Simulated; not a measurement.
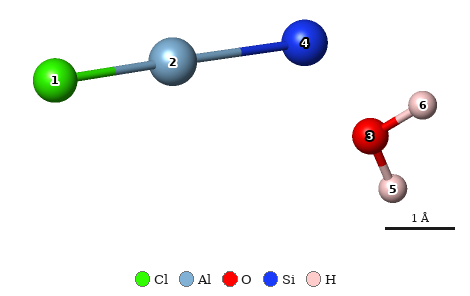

**Figure 1.** The input geometry (ball-and-stick view, seen at a tilt; atoms are numbered from 1 in the order of the input). Sticks mark near contacts. Bond lengths as drawn: Al–Cl 2.11 Å, Al–Si 2.34 Å and H–O 0.96 Å.

Run report: AlSiH$_{2}$ClO, single-point calculation

The run: single-point calculation of AlSiH$_{2}$ClO. Method and program: RKS r2SCAN-D4/def2-TZVPP.

The geometry comes from this level: PBE0-D4/def2-TZVP.

The input
```yaml
crystal:
  periodic: [false, false, false]
  atoms:
    - {symbol: Cl, position_ang: [-0.923472, -3.545376, -0.340240]}
    - {symbol: Al, position_ang: [-0.330594, -1.733483, 0.568571]}
    - {symbol: O, position_ang: [0.193452, 1.105388, -0.469199]}
    - {symbol: Si, position_ang: [0.324492, 0.294341, 1.534328]}
    - {symbol: H, position_ang: [-0.440307, 1.829994, -0.462445]}
    - {symbol: H, position_ang: [1.054157, 1.464268, -0.708239]}
basis:
  gaussian: {orbitals: def2-TZVPP}
hamiltonian: {xc: r2scan, dispersion: d4}
```

Hardware: 2 threads of Arm Neoverse V2, 23 GiB of memory available, shared host.

Launched with:
```bash
dft run in.yaml --threads 2 --pin off --events-out ev --progress --plain --max-ram 4352MiB
```

The program's output
```
Functional definition: r2SCAN
  name "r2SCAN"
  cite "Furness, Kaplan, Ning, Perdew & Sun, J. Phys. Chem. Lett. 11, 8208 (2020) doi:10.1021/acs.jpclett.0c02405"
  cite "Furness, Kaplan, Ning, Perdew & Sun, J. Phys. Chem. Lett. 11, 9248 (2020) doi:10.1021/acs.jpclett.0c03077"
  parent r2scan
  parameter k0 = 0.174
  parameter k1 = 0.065
  parameter a1 = 4.9479
  exchange = r2scan_x(k0 = k0, k1 = k1, a1 = a1)
  correlation = r2scan_c
1120 factors; their error is unknown
mean field evaluation 1: about -29069.4702 eV, gradient 5.2e1 eV
mean field evaluation 2: about -29054.4478 eV, gradient 9.6e1 eV
mean field evaluation 4: about -29074.1557 eV, gradient 8.0e0 eV
mean field evaluation 8: about -29074.4322 eV, gradient 4.5e-2 eV
mean field evaluation 16: about -29074.4030 eV, gradient 6.1e-5 eV
mean field -29074.40298013 eV, -1068.4646021817 hartree, gradient 6.1e-5 eV, S^2 0.000000; 0 other end points of the search recorded, 0 dependent functions left out
reference -29074.40299146 eV, -1068.4646025979 hartree; 27, 27 occupied and 158, 158 virtual orbitals, 1120 factors
Total energy: -29074.43799263 eV, -1068.4658888672 hartree
```

Summary

- outcome: converged
- total energy: −29074.4380 eV
- mean-field energy: −29074.4030 eV
- dispersion energy: −0.0350 eV
- SCF solution under orbital rotations: stable
- wall time: 4.5 s (CPU time 8.5 s)
- peak memory: 0.23 GiB
